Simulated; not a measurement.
# Monte Carlo simulation of the spins in BaFeO₃

BaFeO₃, cubic, space group Pm3̄m (No. 221), with a = 4.020 Å. Classical Heisenberg spins (512 of them), simulated by Monte Carlo with exchange couplings computed with LDA with a Hubbard term (U − J = 4.5 eV on Fe, a chosen value on which the result depends).

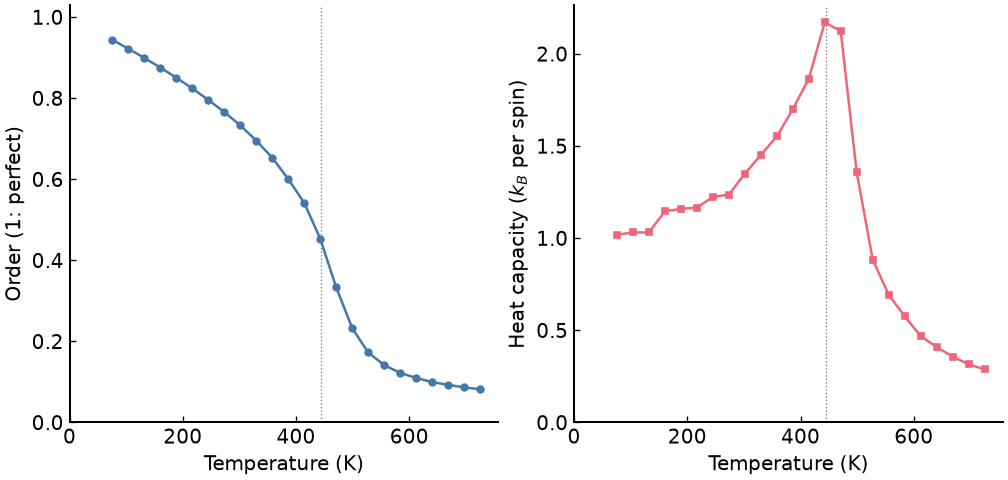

The heat capacity peaks near 445 K, where the ferromagnetic order breaks down; the grid of temperatures makes this uncertain by some 28 K. Mean-field theory with the same couplings puts the transition at 668 K, about 50 % higher, because it leaves out the fluctuations of neighbouring spins. Couplings and temperature belong to the order that was computed; the real material may order differently. Above the peak a little order remains because the simulated piece of crystal is finite, and the scatter of the points is statistical. Towards low temperature the heat capacity tends to one k_B per spin, not to zero: the spins are classical vectors.

Measured cost: 28 s on 4 threads of Intel Xeon Platinum 8375C at 2.90GHz (Ice Lake), shared host (SCF, exchange couplings and bands, from a saved state, LDA+U, spin-polarised, BaFeO3, 5 atoms, k-mesh 8×8×8, cutoff 420 eV). The earlier runs whose files it reads are not counted.
